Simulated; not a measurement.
# What CsYbCl3 (Pm-3m) distorts into

Aim: this structure of CsYbCl3 (Pm-3m) is to be tested for unstable modes, and one is followed downhill.

Calculated with an electronic-structure code; DFT PBEsol+U, scalar-relativistic, plane waves, PAW.

### 1. The structure

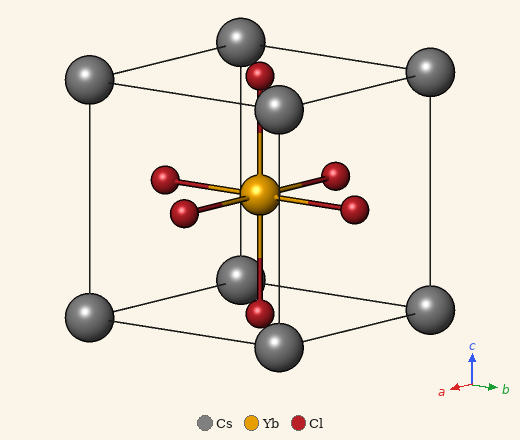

The cell as given, from a free direction (caesium grey, ytterbium orange, chlorine red). Some periodic images of atoms are drawn too.

### 2. Phonons on a q mesh

The cell comes from relaxations at this level that are not shown. Stability and thermal properties need the whole zone. Linear response on a 2×2×2 q mesh gives force constants as far as a supercell of that size would, and the tensors from the zone-centre run are typed in so that the long-range dipole term is interpolated apart.

File input.yaml:

```yaml
crystal:
  lattice:
    - [5.3753260302, 0.0, 0.0]
    - [0.0, 5.3753260302, 0.0]
    - [0.0, 0.0, 5.3753260302]
  atoms:
    - { symbol: Cs, position: [0.0, 0.0, 0.0] }
    - { symbol: Yb, position: [0.5, 0.5, 0.5] }
    - { symbol: Cl, position: [0.5, 0.5, 0.0] }
    - { symbol: Cl, position: [0.5, 0.0, 0.5] }
    - { symbol: Cl, position: [0.0, 0.5, 0.5] }
kpoints:
  mp_grid: { grid: [4, 4, 4] }
hamiltonian:
  xc: pbesol
  hubbard: { sites: [{ species: Yb, l: f, u_eff: 6.0 }] }
scf:
  occupations: { method: fixed }
  convergence: { dr2_threshold: 1.0e-10 }
output:
  eigenvalues: true
phonons:
  method: dfpt
  qmesh: [2, 2, 2]
  temperatures: { t_max: 1000, t_step: 50 }
  qpath:
    path:
      - [[0.0, 0.0, 0.0], [0.0, 0.5, 0.0], [0.5, 0.5, 0.0], [0.0, 0.0, 0.0], [0.5, 0.5, 0.5], [0.0, 0.5, 0.0]]
      - [[0.5, 0.5, 0.5], [0.5, 0.5, 0.0]]
    npoints: 10
  non_analytic_term:
    high_frequency_dielectric_tensor: [[3.014, 0.0, 0.0], [0.0, 3.014, 0.0], [0.0, 0.0, 3.014]]
    born_effective_charges:
      - { species: Cs, tensor: [[1.3433, 0.0, 0.0], [0.0, 1.3433, 0.0], [0.0, 0.0, 1.3433]] }
      - { species: Yb, tensor: [[2.4554, 0.0, 0.0], [0.0, 2.4554, 0.0], [0.0, 0.0, 2.4554]] }
      - { species: Cl, tensor: [[-0.9166, 0.0, 0.0], [0.0, -0.9166, 0.0], [0.0, 0.0, -1.9655]] }
      - { species: Cl, tensor: [[-0.9166, 0.0, 0.0], [0.0, -1.9655, 0.0], [0.0, 0.0, -0.9166]] }
      - { species: Cl, tensor: [[-1.9655, 0.0, 0.0], [0.0, -0.9166, 0.0], [0.0, 0.0, -0.9166]] }
    source: "zone-centre run at this cell"
```

On the command line:

```
dft run input.yaml --threads 8 --pin off --max-ram 14336MiB --backend cpu --events-out ev --progress --plain --runs-dir out
```

Numbers of over 12 decimals in the logs are rounded to 6 here.

Output:

```text
Cs: projections on atomic orbitals take those of the free atom [Kr 4d10] 5s2 5p6 6s1, of charge +0.00 (hamiltonian.pseudopotentials.projection_atoms); the dataset's partial waves leave at most 8.5e-6 of an orbital's norm unspanned inside its sphere
Yb: projections on atomic orbitals take those of the free atom [Kr 4d10] 4f14 5s2 5p6 5d0 6s2, of charge +0.00 (hamiltonian.pseudopotentials.projection_atoms); the dataset's partial waves leave at most 1.5e-4 of an orbital's norm unspanned inside its sphere
Cl: projections on atomic orbitals take those of the free atom [Ne] 3s2 3p5, of charge +0.00 (hamiltonian.pseudopotentials.projection_atoms); the dataset's partial waves leave at most 2.1e-7 of an orbital's norm unspanned inside its sphere
Engine: dft, x86_64-unknown-linux-gnu
Pseudopotentials: kind: paw
Pseudopotential: Cs, paw, valence charge 9, recommended cutoff 420 eV (normal), Cs.paw
Pseudopotential: Yb, paw, valence charge 24, recommended cutoff 420 eV (normal), Yb.paw
Pseudopotential: Cl, paw, valence charge 7, recommended cutoff 420 eV (normal), Cl.paw
Functional definition: PBEsol
  exchange = pbesol_x
  correlation = pbesol_c
Crystal: 5 atoms, lattice volume = 155.315 Å³
Basis set: ecut = 420 eV, 2969 PW (Γ), exchange–correlation on 72×72×72 points (8 copies of the dense FFT grid, shifted against one another)
Bands: 33, of which v1, the nominal top of the filled ones, is band 27 counted from 1 (26 counted from 0)
Symmetry: 48 space group operations
k-points: 10 of 64
Non-local potential: Cs, projectors of the file, l = 0: 3, l = 1: 2, l = 2: 2, l = 3: 2
Non-local potential: Yb, projectors of the file, l = 0: 3, l = 1: 2, l = 2: 2, l = 3: 3
Non-local potential: Cl, projectors of the file, l = 0: 2, l = 1: 2, l = 2: 2
PAW form: soft (Blöchl's): semilocal exchange-correlation on the pseudo side does not see the compensation charge
PAW frozen core: Cs, regenerated for the run's functional, and the local potential with it (the file was generated under x = pbe(κ = 0.804, μ = 0.219515), c = pbe(β = 0.066725))
PAW frozen core: Yb, regenerated for the run's functional, and the local potential with it (the file was generated under x = pbe(κ = 0.804, μ = 0.219515), c = pbe(β = 0.066725))
PAW frozen core: Cl, regenerated for the run's functional, and the local potential with it (the file was generated under x = pbe(κ = 0.804, μ = 0.219515), c = pbe(β = 0.066725))
PAW one-centre angular grid: Cs, 194 points (default); XC on 64 Gauss nodes
PAW one-centre angular grid: Yb, 590 points (default); XC on 64 Gauss nodes
PAW one-centre angular grid: Cl, 110 points (default); XC on 64 Gauss nodes
Initial density: superposition of atomic densities (chi_scale 0.1, normalization cell, long waves kept (reshape's long-wave potential 0.00 eV rms))
Initial wavefunctions: pseudopotential atomic-orbital guess
Functional: x = pbesol(κ = 0.804, μ = 0.123457), c = pbesol(β = 0.046)
SCF iter   1: F=—  HF=-22457.016523 eV  |F-HF|=—  |Δ(HF+E_count)|=         —  Δρ=4.07e-2  dr2=3.50e0  ethr=3.10e-3  ⟨swp⟩=5.9  Hψ=1141  notcnv=0  defer=31
preconditioner: auto → Resta (q_TF=auto, 2.288 Å⁻¹)  ε∞=4.2  [insulator: Δε(μ)=3.965 eV  Ē_g=11.796 eV  n_scr=26 (ndim 8)  ℏωp=21.1 eV  f_vac=0.015  ε∞_Penn≈4.2]
SCF iter   2: F=—  HF=-22456.276925 eV  |F-HF|=—  |Δ(HF+E_count)|=   7.40e-1  Δρ=1.68e-2  dr2=7.92e-1  ethr=3.10e-3  ⟨swp⟩=3.3  Hψ=819  notcnv=0  defer=27
SCF iter   3: F=—  HF=-22455.909379 eV  |F-HF|=—  |Δ(HF+E_count)|=   3.68e-1  Δρ=1.64e-2  dr2=6.38e-1  ethr=1.47e-3  ⟨swp⟩=3.5  Hψ=806  notcnv=0  defer=33
SCF iter   4: F=—  HF=-22455.689410 eV  |F-HF|=—  |Δ(HF+E_count)|=   2.20e-1  Δρ=6.92e-3  dr2=1.59e-1  ethr=1.18e-3  ⟨swp⟩=2.7  Hψ=535  notcnv=0  defer=35
SCF iter   5: F=—  HF=-22455.638016 eV  |F-HF|=—  |Δ(HF+E_count)|=   5.14e-2  Δρ=1.51e-3  dr2=9.01e-3  ethr=2.94e-4  ⟨swp⟩=3.6  Hψ=728  notcnv=0  defer=37
SCF iter   6: F=—  HF=-22455.637267 eV  |F-HF|=—  |Δ(HF+E_count)|=   7.49e-4  Δρ=7.93e-4  dr2=1.05e-3  ethr=1.67e-5  ⟨swp⟩=3.5  Hψ=684  notcnv=0  defer=35
SCF iter   7: F=—  HF=-22455.637078 eV  |F-HF|=—  |Δ(HF+E_count)|=   1.89e-4  Δρ=1.52e-4  dr2=4.29e-5  ethr=1.94e-6  ⟨swp⟩=2.4  Hψ=606  notcnv=0  defer=37
SCF iter   8: F=—  HF=-22455.637089 eV  |F-HF|=—  |Δ(HF+E_count)|=   1.12e-5  Δρ=2.63e-5  dr2=9.16e-7  ethr=7.94e-8  ⟨swp⟩=2.0  Hψ=561  notcnv=0  defer=35
SCF iter   9: F=—  HF=-22455.637090 eV  |F-HF|=—  |Δ(HF+E_count)|=   8.50e-7  Δρ=5.59e-6  dr2=5.56e-8  ethr=1.70e-9  ⟨swp⟩=2.0  Hψ=581  notcnv=0  defer=30
SCF iter  10: F=—  HF=-22455.637090 eV  |F-HF|=—  |Δ(HF+E_count)|=   7.26e-8  Δρ=1.81e-6  dr2=4.79e-9  ethr=1.03e-10  ⟨swp⟩=2.0  Hψ=570  notcnv=0  defer=30
SCF iter  11: F=—  HF=-22455.637090 eV  |F-HF|=—  |Δ(HF+E_count)|=   3.06e-9  Δρ=5.74e-7  dr2=5.61e-10  ethr=8.87e-12  ⟨swp⟩=2.0  Hψ=552  notcnv=0  defer=30
SCF iter  12: F=-22455.637090 eV  HF=-22455.637090 eV  |F-HF|=1.09e-11  |Δ(HF+E_count)|=  1.02e-10  Δρ=7.02e-8  dr2=1.30e-11  ethr=1.00e-12  ⟨swp⟩=16.6  Hψ=2763  notcnv=0
SCF 1 converged in 12 iterations: F = -22455.637090 eV  dr2 = 1.30e-11
  greatest PAW one-centre occupation: 0.996 electrons in one spin orbital (limit 2), on the Yb atom at site 1 (counted from 0), in its partial waves of l = 0
NSCF: frozen V_eff on 10 k-points
NSCF: frozen V_eff on 10 k-points
DFPT response loops at q = (0, 0, 0) (fractional): preconditioner auto → Resta (q_TF=auto, 2.288 Å⁻¹)  ε∞=4.4 (no band partly filled); β = 1.00, the filter's whole step (`scf.mixing.beta` (0.50) is not read by the response loops at its default; to damp them type it under 1.00, their step now; it binds the ground state too); Anderson in place of MSR1; while a model of the screening serves, it and β = 1 on shorter waves in the place of filter and β
NSCF: frozen V_eff on 36 k-points
DFPT response loops at q = (0, 0, -0.5) (fractional): mixed as the last ones told, above
NSCF: frozen V_eff on 36 k-points
DFPT response loops at q = (0, -0.5, -0.5) (fractional): mixed as the last ones told, above
NSCF: frozen V_eff on 20 k-points
DFPT response loops at q = (-0.5, -0.5, -0.5) (fractional): mixed as the last ones told, above
SCF converged after 12 iterations
Free energy (F): -22455.637090 eV
Harris-Foulkes:  -22455.637090 eV  (|F-HF|=1.09e-11)
Internal energy: -22455.637090 eV  (E = F + TS)
E sigma→0 (E₀):  -22455.637090 eV
Fermi energy:    5.240840 eV
--- Per-component energies (eV) ---
  E_band       = -182.336720
  E_kinetic    = 979.758409
  E_local      = -9086.878009  (includes V_loc(G=0)·N_el)
  E_nonlocal   = 688.353472
  E_hartree    = 3942.918070
  E_xc         = -652.769720
  E_vxc        = -693.197345  (∫ρ·V_xc dr)
  E_hubbard    = 0.075247  (on-site DFT+U / exact-exchange correction)
  E_vhub       = -41.774091  (the Hubbard potential's part of the band-sum identity)
  E_paw        = -14155.266405  (= ΣΔE_a)
  E_vpaw       = 85.564083  (= ΣTr[D̂ρ^β])
  E_aug_tail   = 0.000280  (compensation charges beyond the density's cutoff)
  E_ewald      = -4173.337084
  E_core_change = 1.508650  (= ΣΔE_core)
  E_smearing   = -0.000000  (= −TS)
  E_closure    = 0.000000  (closes the sum)
  Σ components = -22455.637090   (vs F -22455.637090, Δ=0.00e0)
--- Band table (eV; the first three rows and the last of 10) ---
  k-point 0: bands = [... 23 lower, 5.0878, 5.2408, 5.2408, 5.2408, 8.3157, 8.7887, 8.7887, 8.7887, ... 2 higher]
  k-point 1: bands = [... 23 lower, 5.0873, 5.1293, 5.2103, 5.2103, 8.9499, 9.0454, 9.4843, 9.4843, ... 2 higher]
  k-point 2: bands = [... 23 lower, 5.0705, 5.0871, 5.1958, 5.1958, 9.1604, 10.1010, 10.1076, 10.5608, ... 2 higher]
  k-point 9: bands = [... 23 lower, 4.9807, 4.9885, 4.9885, 4.9885, 9.9487, 9.9487, 9.9487, 10.5384, ... 2 higher]
Occupation matrices written to <dir>
--- Phonons (Γ-DFPT): 4 representative perturbations + reference (Σ response iterations 28) ---
  ASR residual: 1.120e-4 → 0.000e0 eV/Å²; symmetrization residual: 3.235e-8 eV/Å²
  ASR residual per site (eV/Å²): 1.07e-5 1.12e-4 3.88e-5 3.88e-5 3.88e-5
  Γ frequencies (cm⁻¹): 0.00 0.00 0.00 35.71 35.71 35.71 57.86 57.86 57.86 74.73 74.73 74.73 235.18 235.18 235.18
--- Phonons (arbitrary-q DFPT): 4 irreducible q on the 2×2×2 mesh ---
  q = [0.0000, 0.0000, 0.0000] (star 1, of the zone-centre solve; hermiticity 1.03e-8, symmetrization 1.69e-11): -0.00 -0.00 0.00 35.71 35.71 35.71 57.86 57.86 57.86 74.73 74.73 74.73 235.18 235.18 235.18
  q = [0.0000, 0.0000, -0.5000] (star 3, 9 solved perturbations in 126 linear systems a pass and spin channel, the states on 18 of 64 k-point pairs; hermiticity 7.10e-9, symmetrization 3.32e-11): 29.89 29.89 32.86 32.86 50.61 64.20 70.33 70.33 71.98 71.98 84.91 124.71 234.57 234.57 259.94
  q = [0.0000, -0.5000, -0.5000] (star 3, 9 solved perturbations in 126 linear systems a pass and spin channel, the states on 18 of 64 k-point pairs; hermiticity 1.73e-8, symmetrization 1.83e-11): -27.26 29.85 34.07 34.07 47.73 71.26 71.26 73.43 73.43 113.58 114.40 114.40 230.39 233.90 269.72
  q = [-0.5000, -0.5000, -0.5000] (star 1, 4 solved perturbations in 53 linear systems a pass and spin channel, the states on 10 of 64 k-point pairs; hermiticity 1.40e-8, symmetrization 1.91e-11): -30.08 -30.08 -30.08 34.07 34.07 34.07 105.43 105.43 105.43 110.93 110.93 110.93 229.76 229.76 276.30
  sum rule: each row above includes the acoustic sum rule's correction from the zone centre's row sums; it moved no ω² by more than (0.55 cm⁻¹)²
  mesh force constants: q→R imaginary residual 4.47e-18; ASR residual 1.120e-4 → 0.000e0 eV/Å²; symmetrization residual 1.066e-14 eV/Å²
  interpolated dispersion: 63 rows × 15 modes
  density of states and harmonic sums: on the 12×12×12 q-mesh, interpolated from the force constants of a 2×2×2 supercell (with the dipole–dipole term of supplied tensors)
  largest difference from the sums on the solved wave vectors: F 2.52e-1 eV, S 3.28e-4 and C_V 7.58e-5 eV/K
  zero-point energy: 0.091774 eV/cell   skipped modes (ω ≤ 0): 36, of them read as no rigid motion or as one in doubt: 33 (2.431e-1 modes/cell left out, lowest -30.08 cm⁻¹)   left out of the sums: 1.63e-2 of the cell's modes: C_V's classical limit lies that fraction below 3 k_B per atom; for a crystal, a wire or a layer, F and S can be off by more, and a phonons.interpolated_qmesh denser along its periods is the remedy for the sampling
```

It took 40 s on 8 threads of Intel Xeon Platinum 8559C (Emerald Rapids), shared host; peak memory 2.5 GiB.

Reading the cycles: dr2 is the Hartree energy of the density residual (eV), the measure of convergence; HF is the Harris–Foulkes estimate of the energy, which meets the free energy F at convergence.

A gap read on the k-mesh alone can miss the band edges.

Numbers from this step:

```
gap on the k-mesh                                       : 3.075 eV
volume per atom                                         : 31.06 Å³
sum-rule residual before enforcement                    : 1.12e-4 eV/Å²
lowest frequency on the path                            : -30.08 cm⁻¹
point group                                             : m-3m
highest frequency on the path or at a solved wavevector : 276.3 cm⁻¹
highest optical mode at the zone centre (no LO-TO term) : 235.2 cm⁻¹
lowest optical zone-centre mode                         : 35.71 cm⁻¹
lowest mode on the q mesh (acoustic modes at Γ apart)   : -30.08 cm⁻¹
```

Frequencies (cm⁻¹) solved at each irreducible wavevector; negative means imaginary. Frequencies by wavevector, by row:

| q in reciprocal lattice units | star | mode 1 | mode 2 | mode 3 | mode 4 | mode 13 | mode 14 | mode 15 |
| --- | --- | --- | --- | --- | --- | --- | --- | --- |
| 0 0 0 | 1 | 0 | 0 | 0 | 35.7 | 235.2 | 235.2 | 235.2 |
| 0 0 -0.5 | 3 | 29.9 | 29.9 | 32.9 | 32.9 | 234.6 | 234.6 | 259.9 |
| 0 -0.5 -0.5 | 3 | -27.3 | 29.9 | 34.1 | 34.1 | 230.4 | 233.9 | 269.7 |
| -0.5 -0.5 -0.5 | 1 | -30.1 | -30.1 | -30.1 | 34.1 | 229.8 | 229.8 | 276.3 |

Interpolated from a 2×2×2 q mesh, with the LO-TO term (at Γ the limit along the path; where Γ stands inside the path, tables give the limit on arrival). Phonon branches along the path, in cm⁻¹:

| point | branch 1 | branch 2 | branch 3 | branch 4 | branch 12 | branch 13 | branch 14 | branch 15 |
| --- | --- | --- | --- | --- | --- | --- | --- | --- |
| Γ | 0 | 0 | 0 | 36 | 110 | 235 | 235 | 264 |
| X | 30 | 30 | 33 | 33 | 125 | 235 | 235 | 260 |
| M | -27 | 30 | 34 | 34 | 114 | 230 | 234 | 270 |
| Γ | 0 | 0 | 0 | 36 | 110 | 235 | 235 | 264 |
| R | -30 | -30 | -30 | 34 | 111 | 230 | 230 | 276 |
| X | 30 | 30 | 33 | 33 | 125 | 235 | 235 | 260 |
| jump to R | -30 | -30 | -30 | 34 | 111 | 230 | 230 | 276 |
| M | -27 | 30 | 34 | 34 | 114 | 230 | 234 | 270 |

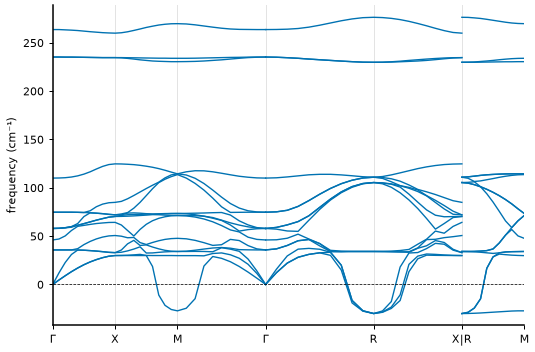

Phonon branches along the path.

Symmetry leaves 4 wavevectors to solve. The lowest mode among them, the acoustic zeros apart, lies at q = (-0.5, -0.5, -0.5) and is imaginary, 30.1i cm⁻¹, so the energy falls along it.

### 3. The mode frozen in, largest atomic shift 0 Å

The mode followed lies at q = (-0.5, -0.5, -0.5) with frequency 30.1i cm⁻¹ and is 3-fold degenerate, the softest among the wavevectors solved. At small amplitude the distorted cell has space group no. 167 by a symmetry search on the positions. The undistorted cell that holds it gives the zero of energy on the same k mesh.

System of this step: CsYbCl3. The structure is cubic, space group Pm-3m (No. 221). The conventional cell has a = 5.375 Å, b = 5.375 Å, c = 5.375 Å, α = 90.00°, β = 90.00°, γ = 90.00°. Nearest to Cs lie 12 Cl at 3.80 Å. Yb has 6 Cl at 2.69 Å nearest. Nearest to Cl lie 2 Yb at 2.69 Å and 4 Cs at 3.80 Å. Farther neighbours and most contacts between anions are not listed.

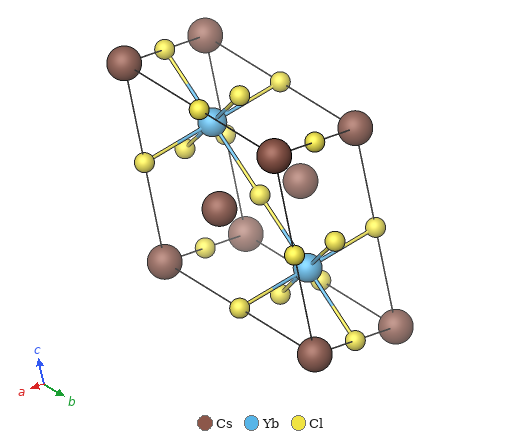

The cell of this step (caesium brown, ytterbium blue, chlorine yellow). Some periodic images of atoms are drawn too.

File input.yaml:

```yaml
crystal:
  lattice:
    - [5.3753260302, 5.3753260302, 0.0]
    - [5.3753260302, 0.0, 5.3753260302]
    - [5.3753260302, 0.0, -5.3753260302]
  atoms:
    - { symbol: Cs, position: [0.0, 0.5, 0.5] }
    - { symbol: Cs, position: [0.0, 0.0, 1.0] }
    - { symbol: Yb, position: [0.5, 0.25, 0.75] }
    - { symbol: Yb, position: [0.5, 0.75, 0.25] }
    - { symbol: Cl, position: [0.5, 0.5, 0.5] }
    - { symbol: Cl, position: [0.5, 0.0, 0.0] }
    - { symbol: Cl, position: [0.0, 0.0, 0.5] }
    - { symbol: Cl, position: [0.0, 0.5, 0.0] }
    - { symbol: Cl, position: [0.5, 0.5, 0.0] }
    - { symbol: Cl, position: [0.5, 0.0, 0.5] }
kpoints:
  mp_grid: { grid: [4, 4, 4] }
hamiltonian:
  xc: pbesol
  hubbard: { sites: [{ species: Yb, l: f, u_eff: 6.0 }] }
scf:
  occupations: { method: gaussian, width: 0.02 }
output:
  forces: true
  stress: true
  eigenvalues: true
```

Output:

```text
[...]
Crystal: 10 atoms, lattice volume = 310.631 Å³
Basis set: ecut = 420 eV, 5985 PW (Γ), exchange–correlation on 108×108×108 points (8 copies of the dense FFT grid, shifted against one another)
Bands: 65, of which v1, the nominal top of the filled ones, is band 54 counted from 1 (53 counted from 0)
Symmetry: 96 space group operations
[...]
k-points: 8 of 64
[...]
k-point 0: bands = [... 50 lower, 5.0879, 5.2410, 5.2410, 5.2410, 8.3158, 8.7889, 8.7889, 8.7889, ... 7 higher]
  k-point 1: bands = [... 50 lower, 5.0759, 5.1594, 5.1899, 5.1899, 8.8907, 9.1518, 9.1518, 9.2086, ... 7 higher]
  k-point 2: bands = [... 50 lower, 5.0956, 5.0956, 5.0956, 5.0956, 9.7164, 9.7164, 9.8713, 9.8713, ... 7 higher]
  k-point 7: bands = [... 50 lower, 5.1173, 5.1173, 5.1329, 5.1329, 9.7612, 9.7612, 10.4823, 10.4823, ... 7 higher]
Occupation matrices written to <dir>
[key lines of the parts left out:]
SCF converged after 9 iterations
Free energy (F): -44911.276248 eV
Fermi energy:    6.778462 eV
P = ⅓ Tr σ = -0.0010 GPa (-0.010 kbar)
```

Run time: 1.9 s. Hardware: 8 threads; peak memory 1.2 GiB; 11 s of CPU time.

This step gave:

- pressure: -9.65e-4 GPa
- energy from the undistorted cell: 0 meV/atom

At this level the gap is 3.07 eV on the k-mesh of the self-consistent run, which can miss the band edges.

### 4. The mode frozen in, largest atomic shift 0.22 Å

The atoms are moved along the unstable eigenvector, the largest shift by 0.22 Å, with the cell fixed.

input.yaml, the sections that differ from step 3:

```yaml
crystal:
  lattice:
    - [5.3753260302, 5.3753260302, 0.0]
    - [5.3753260302, 0.0, 5.3753260302]
    - [5.3753260302, 0.0, -5.3753260302]
  atoms:
    - { symbol: Cs, position: [0.0, 0.5, 0.5] }
    - { symbol: Cs, position: [0.0, 0.0, 1.0] }
    - { symbol: Yb, position: [0.5, 0.25, 0.75] }
    - { symbol: Yb, position: [0.5, 0.75, 0.25] }
    - { symbol: Cl, position: [0.4710597104, 0.5, 0.5] }
    - { symbol: Cl, position: [0.5289402896, 0.0, 0.0] }
    - { symbol: Cl, position: [0.0, 0.0289402896, 0.5] }
    - { symbol: Cl, position: [0.0, 0.4710597104, 0.0] }
    - { symbol: Cl, position: [0.4710597104, 0.5289402896, 0.0] }
    - { symbol: Cl, position: [0.5289402896, -0.0289402896, 0.5] }
# kpoints, hamiltonian, scf, output: as in step 3
```

Output:

```text
[...]
Crystal: 10 atoms, lattice volume = 310.631 Å³
Basis set: ecut = 420 eV, 5985 PW (Γ), exchange–correlation on 108×108×108 points (8 copies of the dense FFT grid, shifted against one another)
Bands: 65, of which v1, the nominal top of the filled ones, is band 54 counted from 1 (53 counted from 0)
Symmetry: 12 space group operations
[...]
k-points: 13 of 64
[...]
k-point 0: bands = [... 50 lower, 5.0487, 5.1965, 5.1965, 5.2004, 8.3087, 8.8219, 8.8219, 8.8444, ... 7 higher]
  k-point 1: bands = [... 50 lower, 5.0363, 5.1211, 5.1475, 5.1475, 8.8844, 9.1730, 9.1730, 9.2696, ... 7 higher]
  k-point 2: bands = [... 50 lower, 5.0562, 5.0562, 5.0562, 5.0562, 9.7060, 9.7060, 9.8732, 9.8732, ... 7 higher]
  k-point 12: bands = [... 50 lower, 5.0789, 5.0789, 5.0946, 5.0946, 9.7446, 9.7446, 10.3056, 10.3056, ... 7 higher]
Occupation matrices written to <dir>
[key lines of the parts left out:]
SCF converged after 9 iterations
Free energy (F): -44911.286127 eV
Fermi energy:    6.754561 eV
P = ⅓ Tr σ = -0.0767 GPa (-0.767 kbar)
```

Run time: 2.9 s. Hardware: 8 threads; peak memory 1.5 GiB; 20 s of CPU time.

Numbers from this step:

```yaml
pressure: -0.07671 GPa
gap_on_the_k_mesh: 3.108 eV
energy_from_the_undistorted_cell: -0.988 meV/atom
```

The energy, extrapolated to zero smearing, is -0.99 meV/atom against the undistorted cell.

The run ends at a pressure of -0.08 GPa, with forces up to 0.0042 eV/Å.

(Continued in part 2 of 3.)

[Logs are printed without paths, hosts, clocks, repeated set-up lines and the standing remarks that a program may print on its own settings, such as how far it seeks lower states.]

[Hosts, paths, dates, database ids (printed as entryN), source tags and the programs' standing remarks are cut or masked in the printed files.]
